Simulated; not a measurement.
# C₄HfN₄O₄: a spread of methods and bases

Aim: run C₄HfN₄O₄ under a spread of inputs, and see what each costs and gives.

Method: the settings change from run to run; program: unnamed code, Gaussian basis.

## Step 1: The geometry

The geometry comes from an earlier relaxation with PBE0-D4 in a triple-zeta def2 set; it is a stationary point, not always the lowest conformer. Hf takes a core potential in def2 sets; no spin-orbit term is included.

SMILES `O=C=[N][Hf]([N]=C=O)([N]=C=O)[N]=C=O`, 13 atoms, charge 0, spin multiplicity 1.

Atoms are counted from 1 here; the program's logs count them from 0.

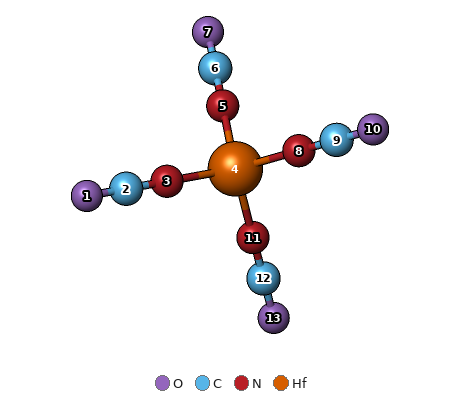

The structure; oxygen purple, carbon blue, nitrogen red, hafnium orange; atoms are numbered from 1 in the order of the file.

## Step 2: BLYP/def2-mTZVP

Set apart from the defaults: unrestricted orbitals, the search for lower states set to full.

File in.yaml:

```yaml
crystal:
  periodic: [false, false, false]
  atoms:
    - {symbol: O, position_ang: [0.438982, -1.854773, 3.951593]}
    - {symbol: C, position_ang: [0.324098, -1.363772, 2.905584]}
    - {symbol: N, position_ang: [0.205298, -0.854672, 1.821137]}
    - {symbol: Hf, position_ang: [0.000040, -0.000335, 0.000748]}
    - {symbol: N, position_ang: [-0.734287, 1.870888, 0.213303]}
    - {symbol: C, position_ang: [-1.169965, 2.986027, 0.339803]}
    - {symbol: O, position_ang: [-1.590296, 4.061592, 0.461816]}
    - {symbol: N, position_ang: [1.801741, 0.082809, -0.911860]}
    - {symbol: C, position_ang: [2.874808, 0.132610, -1.455397]}
    - {symbol: O, position_ang: [3.909644, 0.180738, -1.980017]}
    - {symbol: N, position_ang: [-1.272612, -1.100069, -1.120341]}
    - {symbol: C, position_ang: [-2.028985, -1.754748, -1.790154]}
    - {symbol: O, position_ang: [-2.758467, -2.386315, -2.436206]}
basis:
  gaussian: {orbitals: def2-mTZVP}
magnetization: {spin_polarized: true, initial_magnetization: 0}
hamiltonian: {xc: {name: BLYP}}
scf: {lower_state_search: full}
```

Run with:

```bash
$ dft run in.yaml --threads 4 --pin off --events-out ev --progress --plain --max-ram 46080MiB --backend cuda --devices 0, --max-vram 37GiB
```

The program printed:

```text
Functional definition: BLYP
  name "BLYP"
  cite "Becke, Phys. Rev. A 38, 3098 (1988) doi:10.1103/PhysRevA.38.3098"
  cite "Lee, Yang & Parr, Phys. Rev. B 37, 785 (1988) doi:10.1103/PhysRevB.37.785"
  parameter beta = 0.0042
  parameter a = 0.04918
  parameter b = 0.132
  parameter c = 0.2533
  parameter d = 0.349
  exchange = b88_x(beta = beta)
  correlation = lyp_c(a = a, b = b, c = c, d = d)
2224 factors; their error is unknown
mean field evaluation 1: about -19575.0350 eV, gradient 1.0e2 eV
mean field evaluation 2: about -19403.4475 eV, gradient 2.2e2 eV
mean field evaluation 4: about -19599.7526 eV, gradient 5.7e1 eV
mean field evaluation 8: about -19613.0675 eV, gradient 1.2e-1 eV
mean field evaluation 16: about -19613.0460 eV, gradient 9.4e-4 eV
mean field evaluation 32: about -19567.0621 eV, gradient 7.7e1 eV
mean field evaluation 64: about -19613.0460 eV, gradient 3.0e-2 eV
mean field evaluation 96: about -19613.0460 eV, gradient 9.2e-6 eV
mean field evaluation 128: about -19613.0633 eV, gradient 9.7e-1 eV
mean field evaluation 160: about -19613.0460 eV, gradient 1.8e-3 eV
mean field -19613.04604948 eV, -720.7661481185 hartree, gradient 1.8e-5 eV, S^2 0.000000; 5 other end points of the search recorded, 0 dependent functions left out
reference -19613.04656746 eV, -720.7661671536 hartree; 48, 48 occupied and 236, 236 virtual orbitals, 2224 factors
Total energy: -19613.04656746 eV, -720.7661671536 hartree
```

Wall time 13 s (1 × H100 (card shared with other runs) with 4 threads of AMD EPYC 7R13, shared host); peak host memory 0.97 GiB.

⟨S²⟩ 0.000.

## Step 3: HSE06/def2-mTZVP

This run has charge -1, multiplicity 2, the search for lower states set to full.

Changes to in.yaml since step 2:

```diff
@@ -18,4 +18,6 @@
   gaussian: {orbitals: def2-mTZVP}
-magnetization: {spin_polarized: true, initial_magnetization: 0}
-hamiltonian: {xc: {name: BLYP}}
+total_charge: -1
+magnetization: {spin_polarized: true, initial_magnetization: 1}
+hamiltonian: {xc: {name: HSE06}}
 scf: {lower_state_search: full}
+output: {forces: true}
```

Same command.

The program printed:

```text
Functional definition: HSE06
  name "HSE06"
  cite "Heyd, Scuseria & Ernzerhof, J. Chem. Phys. 118, 8207 (2003) doi:10.1063/1.1564060"
  cite "Krukau, Vydrov, Izmaylov & Scuseria, J. Chem. Phys. 125, 224106 (2006) doi:10.1063/1.2404663"
  cite "Heyd & Scuseria, J. Chem. Phys. 120, 7274 (2004) doi:10.1063/1.1668634"
  cite "Ernzerhof & Perdew, J. Chem. Phys. 109, 3313 (1998) doi:10.1063/1.476928"
  cite "Perdew, Burke & Ernzerhof, Phys. Rev. Lett. 77, 3865 (1996) doi:10.1103/PhysRevLett.77.3865"
  parent pbe
  parameter a = 0.25
  parameter omega = 0.11/bohr
  # The whole range is PBE's own exchange, as in plane waves. The composition of these papers is wPBEh.
  exchange = pbe_x - a*pbe_x_sr(omega) + a*exact_x_sr(omega)
  correlation = pbe_c
2289 factors; their error is unknown
176 factors; integrals over basis functions are off by at most 3.6e-7 eV
mean field evaluation 1: about -19577.3709 eV, gradient 7.0e1 eV
mean field evaluation 2: about -19553.8035 eV, gradient 1.0e2 eV
mean field evaluation 4: about -19594.5997 eV, gradient 6.9e0 eV
mean field evaluation 8: about -19594.7545 eV, gradient 1.9e-1 eV
mean field evaluation 16: about -19594.8317 eV, gradient 1.5e-2 eV
mean field evaluation 32: about -19594.7129 eV, gradient 3.4e0 eV
mean field evaluation 64: about -19594.8378 eV, gradient 2.4e-6 eV
mean field evaluation 96: about -19594.8314 eV, gradient 1.5e-1 eV
mean field evaluation 128: about -19519.8909 eV, gradient 1.2e2 eV
mean field evaluation 160: about -19594.8325 eV, gradient 1.0e-1 eV
mean field evaluation 192: about -19513.2950 eV, gradient 1.3e2 eV
mean field evaluation 224: about -19594.8329 eV, gradient 1.1e-1 eV
mean field evaluation 256: about -19575.6842 eV, gradient 6.7e1 eV
mean field -19594.83811815 eV, -720.0970189839 hartree, gradient 6.9e-6 eV, S^2 0.755213; 19 other end points of the search recorded, 0 dependent functions left out
the calculation of the forces begins
reference -19594.83817435 eV, -720.0970210492 hartree; 49, 48 occupied and 235, 236 virtual orbitals, 2289 factors
Total energy: -19594.83817435 eV, -720.0970210492 hartree
Atom 0 at     0.438982    -1.854773     3.951593 Å, force     0.252561    -1.066109     2.232074 eV/Å
Atom 1 at     0.324098    -1.363772     2.905584 Å, force    -0.302697     1.252129    -2.517043 eV/Å
Atom 2 at     0.205298    -0.854672     1.821137 Å, force     0.170905    -0.742495     1.638008 eV/Å
Atom 3 at     0.000040    -0.000335     0.000748 Å, force    -0.000048    -0.000304    -0.000512 eV/Å
Atom 4 at    -0.734287     1.870888     0.213303 Å, force    -0.655331     1.670438     0.215827 eV/Å
Atom 5 at    -1.169965     2.986027     0.339803 Å, force     1.022534    -2.628059    -0.229303 eV/Å
Atom 6 at    -1.590296     4.061592     0.461816 Å, force    -0.900143     2.305273     0.243502 eV/Å
Atom 7 at     1.801741     0.082809    -0.911860 Å, force     1.603436     0.060345    -0.834669 eV/Å
Atom 8 at     2.874808     0.132610    -1.455397 Å, force    -2.546474    -0.155085     1.224263 eV/Å
Atom 9 at     3.909644     0.180738    -1.980017 Å, force     2.222142     0.112750    -1.108278 eV/Å
Atom 10 at    -1.272612    -1.100069    -1.120341 Å, force    -1.118147    -0.986686    -1.020396 eV/Å
Atom 11 at    -2.028985    -1.754748    -1.790154 Å, force     1.826798     1.527231     1.527468 eV/Å
Atom 12 at    -2.758467    -2.386315    -2.436206 Å, force    -1.575536    -1.349428    -1.370941 eV/Å
Dipole moment:    -0.000122    -0.000300     0.000692 e Å
```

It took 46 s on 1 × H100 (card shared with other runs) with 4 threads of AMD EPYC 7R13, shared host; peak host memory 1.1 GiB.

Largest force 2.830 eV/Å, ⟨S²⟩ 0.755.

## Step 4: SPW92/def2-SVP

This run has unrestricted orbitals, high accuracy.

Changes to in.yaml since step 3:

```diff
@@ -17,7 +17,6 @@
 basis:
-  gaussian: {orbitals: def2-mTZVP}
-total_charge: -1
-magnetization: {spin_polarized: true, initial_magnetization: 1}
-hamiltonian: {xc: {name: HSE06}}
-scf: {lower_state_search: full}
+  gaussian: {orbitals: def2-SVP}
+magnetization: {spin_polarized: true, initial_magnetization: 0}
+hamiltonian: {xc: {name: SPW92}}
+accuracy: high
 output: {forces: true}
```

Run with:

```bash
$ dft run in.yaml --threads 4 --pin off --events-out ev --progress --plain --max-ram 46080MiB --backend cpu
```

The program printed, cut to the lines that bear on the results:

```text
Functional definition: SPW92
  name "SPW92"
  cite "Dirac, Proc. Camb. Phil. Soc. 26, 376 (1930) doi:10.1017/S0305004100016108"
  cite "Slater, Phys. Rev. 81, 385 (1951) doi:10.1103/PhysRev.81.385"
  cite "Perdew & Wang, Phys. Rev. B 45, 13244 (1992) doi:10.1103/PhysRevB.45.13244"
[...]
4386 factors; integrals over basis functions are off by at most 7.4e-8 eV
[...]
mean field -19450.92543877 eV, -714.8083255641 hartree, gradient 3.3e-8 eV, S^2 0.000000; 0 other end points of the search recorded, 0 dependent functions left out
[...]
reference -19450.92544537 eV, -714.8083258065 hartree; 48, 48 occupied and 152, 152 virtual orbitals, 4386 factors
Total energy: -19450.92544537 eV, -714.8083258065 hartree
Atom 0 at     0.438982    -1.854773     3.951593 Å, force     0.102081    -0.437923     0.932617 eV/Å
[...]
Atom 3 at     0.000040    -0.000335     0.000748 Å, force    -0.000035     0.000360    -0.001047 eV/Å
Atom 4 at    -0.734287     1.870888     0.213303 Å, force     0.474607    -1.211359    -0.137300 eV/Å
Atom 5 at    -1.169965     2.986027     0.339803 Å, force    -0.069433     0.175764     0.019975 eV/Å
Atom 6 at    -1.590296     4.061592     0.461816 Å, force    -0.374889     0.959371     0.108843 eV/Å
Atom 7 at     1.801741     0.082809    -0.911860 Å, force    -1.164168    -0.054281     0.591348 eV/Å
Atom 8 at     2.874808     0.132610    -1.455397 Å, force     0.168123     0.008319    -0.087557 eV/Å
Atom 9 at     3.909644     0.180738    -1.980017 Å, force     0.922617     0.042530    -0.466262 eV/Å
Atom 10 at    -1.272612    -1.100069    -1.120341 Å, force     0.822497     0.711782     0.726866 eV/Å
Atom 11 at    -2.028985    -1.754748    -1.790154 Å, force    -0.119004    -0.103823    -0.105432 eV/Å
Atom 12 at    -2.758467    -2.386315    -2.436206 Å, force    -0.651250    -0.563092    -0.575958 eV/Å
Dipole moment:    -0.000005    -0.000135     0.000394 e Å
```

Run time: 12 s. Hardware: 4 threads of AMD EPYC 7R13, shared host; peak memory 1.1 GiB.

Largest force 1.309 eV/Å, dipole 0.00 D, ⟨S²⟩ 0.000.

## Step 5: LC-wPBE/def2-TZVPD

This run has unrestricted orbitals.

Changes to in.yaml since step 4:

```diff
@@ -17,6 +17,5 @@
 basis:
-  gaussian: {orbitals: def2-SVP}
+  gaussian: {orbitals: def2-TZVPD}
 magnetization: {spin_polarized: true, initial_magnetization: 0}
-hamiltonian: {xc: {name: SPW92}}
-accuracy: high
+hamiltonian: {xc: {name: LC-wPBE}}
 output: {forces: true}
```

Run with:

```bash
$ dft run in.yaml --threads 4 --pin off --events-out ev --progress --plain --max-ram 46080MiB --backend cuda --devices 0, --max-vram 37GiB
```

The program printed, cut to the lines that bear on the results:

```text
Functional definition: LC-wPBE
  name "LC-wPBE"
  cite "Vydrov & Scuseria, J. Chem. Phys. 125, 234109 (2006) doi:10.1063/1.2409292"
  cite "Heyd & Scuseria, J. Chem. Phys. 120, 7274 (2004) doi:10.1063/1.1668634"
  cite "Ernzerhof & Perdew, J. Chem. Phys. 109, 3313 (1998) doi:10.1063/1.476928"
  cite "Perdew, Burke & Ernzerhof, Phys. Rev. Lett. 77, 3865 (1996) doi:10.1103/PhysRevLett.77.3865"
  parent pbe
[...]
2515 factors; their error is unknown
841 factors; integrals over basis functions are off by at most 3.7e-5 eV
[...]
mean field -19604.82421373 eV, -720.4640012275 hartree, gradient 3.8e-5 eV, S^2 0.000000; 0 other end points of the search recorded, 0 dependent functions left out
[...]
reference -19604.82421375 eV, -720.4640012282 hartree; 48, 48 occupied and 451, 451 virtual orbitals, 2515 factors
Total energy: -19604.82421375 eV, -720.4640012282 hartree
[...]
Atom 3 at     0.000040    -0.000335     0.000748 Å, force    -0.000061     0.000532    -0.001400 eV/Å
Atom 4 at    -0.734287     1.870888     0.213303 Å, force    -0.127356     0.327357     0.037413 eV/Å
Atom 5 at    -1.169965     2.986027     0.339803 Å, force     0.001400    -0.005331    -0.000593 eV/Å
Atom 6 at    -1.590296     4.061592     0.461816 Å, force     0.097872    -0.250118    -0.028369 eV/Å
Atom 7 at     1.801741     0.082809    -0.911860 Å, force     0.316825     0.014258    -0.158552 eV/Å
Atom 8 at     2.874808     0.132610    -1.455397 Å, force    -0.006509     0.000460     0.000005 eV/Å
Atom 9 at     3.909644     0.180738    -1.980017 Å, force    -0.240994    -0.011626     0.123839 eV/Å
Atom 10 at    -1.272612    -1.100069    -1.120341 Å, force    -0.222119    -0.191880    -0.196555 eV/Å
Atom 11 at    -2.028985    -1.754748    -1.790154 Å, force     0.004253     0.002364     0.003037 eV/Å
Atom 12 at    -2.758467    -2.386315    -2.436206 Å, force     0.169090     0.147182     0.150508 eV/Å
Dipole moment:     0.000007    -0.000229     0.000611 e Å
```

Run time: 11 s. Hardware: 1 × H100 (card shared with other runs) with 4 threads of AMD EPYC 7R13, shared host; peak host memory 1.3 GiB.

Largest force 0.355 eV/Å, dipole 0.00 D, ⟨S²⟩ 0.000.

[end of part 1 of 2]
